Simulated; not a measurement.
# Ti_Al in AlN (F-43m), charge +1, part 2 of 2

Aim: the structure, spin and electronic states of Ti_Al in AlN (F-43m) with charge +1. The model is a cell of 54 host atoms with 1 Al taken out and 1 Ti put in.

Plane-wave PAW DFT, r2SCAN; relaxation and single points of a defect supercell at fixed charge in a uniform background.

So far: Set-up; Relaxation, r2SCAN.

## (3) Single point

Level of this step: plane-wave PAW DFT, r2SCAN; single point of a charged defect supercell on the structure relaxed with r2SCAN; PAW set soft_1.

The relaxed structure is kept and the sampling changed to a 2×2×2 shifted mesh. This run also reports how far each state near the gap is spread.

The sampling is now a 2×2×2 shifted mesh.

Contents of qp1.point/input.yaml:

```yaml
crystal:
  checkpoint: "../qp1.relax.run"
  host: checkpoint
total_charge: 1
basis:
  ecutwfc: 500
  xc_grid: 2
hamiltonian:
  xc: r2scan
  pseudopotentials: { kind: paw, paw: { folder: soft_1 } }
kpoints:
  mp_grid: { grid: [2, 2, 2], shift: [0.5, 0.5, 0.5] }
scf:
  occupations: { method: fermi_dirac, width: 0.01 }
  max_iter: 60
output:
  forces: true
  eigenvalues: true
  charged_corrections:
    epsilon: 4.64
    static_epsilon: 8.51
    defect_position: [0.333333, 0.666667, 0.666667]
  eigenstates: { localisation: true }
  populations: true
checkpoint:
  read: "../qp1.relax.run"
  write: "../qp1.point.run"
  compress: false
  write_wavefunctions: false
  write_every: 100000
```

On the command line:

```bash
$ dft run input.yaml --threads 4 --pin off --max-ram 7536MiB --backend cpu --events-out ev --progress --plain --runs-dir out
```

Numbers of over 12 decimals in the logs are rounded to 6 here.

The log of the run:

```text
[...]
crystal.checkpoint: the structure is that of <dir>, a `relax` run, at its step 5: its result, under r2scan at a charge of 1 e; 54 atoms read, 0 with a starting moment; crystal.structure_sha256 for this input is
[...]
Crystal: 54 atoms, lattice volume = 563.102 Å³
Basis set: ecut = 500 eV, 14331 PW (Γ), exchange–correlation on 144×144×144 points (8 copies of the dense FFT grid, shifted against one another)
Bands: 166, of which v1, the nominal top of the filled ones, is band 112 counted from 1 (111 counted from 0)
Symmetry: 1 space group operations
[...]
k-points: 4 of 8 (time reversal used)
[...]
Stability of the state it starts from, as read at its close in the unpolarized treatment: not read negative (Ritz values of 1 − χ₀K, real part plus size of imaginary part, from 1.0 to 1.2, by its mixing steps under no symmetry)
[...]
SCF iter   8: F=-27040.769240 eV  HF=-27040.769240 eV  |F-HF|=7.89e-10  |Δ(HF+E_count)|=   1.86e-8  Δρ=1.57e-6  dr2=1.03e-8  dr2_τ=1.26e-9  ethr=4.46e-11  ⟨swp⟩=9.8  Hψ=2711  notcnv=0
SCF 1 converged in 8 iterations: F = -27040.769240 eV  dr2 = 1.03e-8
[...]
SCF converged after 8 iterations
Free energy (F): -27040.769240 eV
[...]
Internal energy: -27040.769240 eV  (E = F + TS)
E sigma→0 (E₀):  -27040.769240 eV
Fermi energy:    8.792322 eV
[...]
--- Forces (eV/Å), atoms counted from 1 ---
  atom   1  Al     0.03944282     0.04160086     0.04181236
  atom   2  N     -0.04500846    -0.04033581    -0.04102420
  [... 15 atoms left out ...]
  atom  18  N     -0.09400039    -0.05382601    -0.04944826
  [... 4 atoms left out ...]
  atom  23  Al     0.04163214     0.02035211     0.04037749
  [... 1 atom left out ...]
  atom  25  Al     0.01035936     0.04008538     0.02443847
  [... 4 atoms left out ...]
  atom  30  N     -0.04462541    -0.10070782    -0.04836143
  atom  31  Al     0.04278426     0.03972762     0.02168331
  [... 2 atoms left out ...]
  atom  34  N     -0.04911226    -0.04935129    -0.09659510
  atom  35  Ti     0.09994722     0.10807821     0.10195829
  atom  36  N     -0.03186737    -0.02936910    -0.02942960
  [... 10 atoms left out ...]
  atom  47  Al     0.02182105     0.04171960     0.01162862
  [... 5 atoms left out ...]
  atom  53  Al     0.02555314     0.03648072     0.04141359
  [... 1 atom left out ...]
  max |Σ_I F_I| component: 1.71e-2 eV/Å
--- Charged-cell corrections in eV (Makov–Payne, q = +1.000 e, ε = 4.640 of the electrons, 8.510 with the ions) ---
[...]
E_corr1          = +0.542727  (monopole, q²α_M/2εL)
  F Makov-Payne    = n/a  (the rows are of the electrons' constant alone; dft place-levels tells what screens the charge)
[...]
--- Band table (eV) ---
[...]
[... further k-points left out ...]
--- Löwdin populations: 54 sites ---
  site symbol       q [e]
     0     Al      1.8781
     1      N      6.0401
  [... 15 atoms left out ...]
    17      N      5.9339
  [... 4 atoms left out ...]
    22     Al      1.8903
  [... 1 atom left out ...]
    24     Al      1.8910
  [... 4 atoms left out ...]
    29      N      5.9342
    30     Al      1.8904
  [... 2 atoms left out ...]
    33      N      5.9340
    34     Ti     10.6674
    35      N      5.9358
  [... 10 atoms left out ...]
    46     Al      1.8910
  [... 5 atoms left out ...]
    52     Al      1.8903
  [... 1 atom left out ...]
  spilling = 0.007489 (of n_electrons = 224.000000)
```

Run time: 52 s. Hardware: 4 threads of Arm Neoverse V1, shared host; peak memory 2.6 GiB; 3.2 min of CPU time.

Under r2SCAN at a 2×2×2 shifted mesh the largest force component on this structure is 0.11 eV/Å, so it isn't at rest in these settings.

States next to the filling edge at the first k-point, on the run's own zero (eigenstates.tsv). The participation number counts the atoms that a state is spread over, of 54; bands count from 0.

```
spin  band  energy (eV)  occupation  participation  largest share on  share
both   106        6.505        2.00           25.8               N10   0.09
both   107        6.528        2.00           29.2               N14   0.05
both   108        6.608        2.00           31.8               N38   0.05
both   109        6.608        2.00           31.8               N38   0.05
both   110        6.838        2.00           26.9                N2   0.06
both   111        6.838        2.00           26.9               N44   0.06
both   112       10.750        0.00            2.1              Ti35   0.69
both   113       10.750        0.00            2.1              Ti35   0.69
both   114       11.243        0.00            5.2              Ti35   0.42
both   115       11.402        0.00            5.0              Ti35   0.43
both   116       11.403        0.00            5.0              Ti35   0.43
```

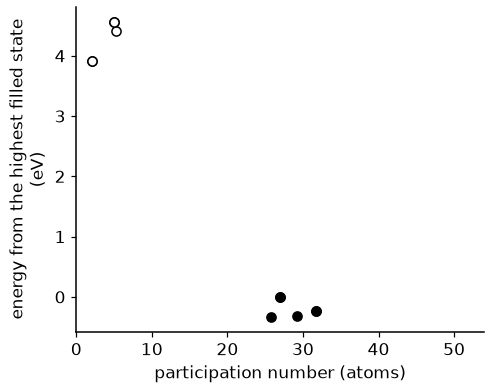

States next to the filling edge at the first k-point: energy against spread. Filled marks are occupied, open marks empty.

Under r2SCAN at the first k-point of a 2×2×2 shifted mesh, the highest filled state is spread over 27 of 54 atoms, and the lowest empty one, 3.91 eV above it, is spread over 2 of 54 atoms.

Valence electrons by atom (Löwdin), nearest atoms first, with the excess over far atoms of the same element, which can also hold differences between inequivalent host sites (the log counts sites from 0):

```
atom  distance from the centre (Å)  electrons  excess
Ti35                          0.02     10.667       -
 N36                          1.91      5.936  -0.105
 N30                          1.91      5.934  -0.106
 N18                          1.92      5.934  -0.107
 N34                          1.92      5.934  -0.106
Al31                          3.11      1.890   0.013
Al53                          3.11      1.890   0.013
Al25                          3.11      1.891   0.013
```

From the caveats of place-levels on the r2SCAN run of this state at a 2×2×2 shifted mesh, each cut to its opening words:

- charge +1: it parts from the run at its places by a charge that spreads by about 1.6 Å along one vector (1.3 Å or more is wide), by the spins about the atoms, where the [...]
- charge +1: its alignment with the host at atomic sites is doubtful: the mean over the far sites moves by -0.0705 eV from their farther parts to their nearer, more than [...]

## (4) Summary of results

```json
{
  "charge": "+1",
  "total moment": "none, the run has no spin polarisation",
  "energy gained in the first finished relaxation of this state as set up": "1.57 eV, from the randomly displaced start",
  "largest displacement from the ideal sites": "0.04 Å",
  "neighbours of Ti35": "N 1.91, N 1.91, N 1.91, N 1.92, Al 3.11, Al 3.11, Al 3.11, Al 3.12, Al 3.12, Al 3.12, Al 3.12, Al 3.12, Al 3.12, Al 3.12 Å",
  "move of Ti35 off its site": "0.01 Å",
  "highest filled state at the first k-point": "spread over 27 of 54 atoms",
  "lowest empty state at the first k-point": "3.91 eV above it, spread over 2 of 54 atoms"
}
```

**Reading.** At charge +1 the cell relaxes by 1.57 eV from its start (a figure that depends in part on that start) in its first finished relaxation; after the last one (r2SCAN) atoms stand up to 0.04 Å from the ideal sites; at the first k-point the highest filled state is spread over 27 of 54 atoms and the lowest empty one lies 3.91 eV above it. place-levels (r2SCAN) holds charge +1 at 0 μB, and puts (+1/0) at 3.52 eV above the valence top, with a gap of 3.92 eV. The energy fell by 1.566 eV from the randomly displaced start; against the sites as typed, Al29 ends farthest off, by 0.04 Å, once the mean shift is taken out. Against a neutral run at the same places, place-levels reads the difference in charge as wide (1.63 Å where it is widest against the cell, wide from 1.31 Å); the carrier so read can be that of either run. Limits: r2SCAN makes the gap too small and tends to spread out bound carriers; force components of up to 0.11 eV/Å remain in a run at the final settings.

[Logs are printed without paths, hosts, clocks, repeated set-up lines and the standing remarks that a program may print on its own settings, such as how far it seeks lower states.]

[Hosts, paths, dates, database ids (printed as entryN), source tags and the programs' standing remarks are cut or masked in the printed files.]

[A defect's name tells the site on which it was built; relaxed atoms can leave that site.]

[For some hosts the program warned that the k-mesh of the response run may be too coarse for force constants and the static dielectric constant; such warnings are not shown here.]
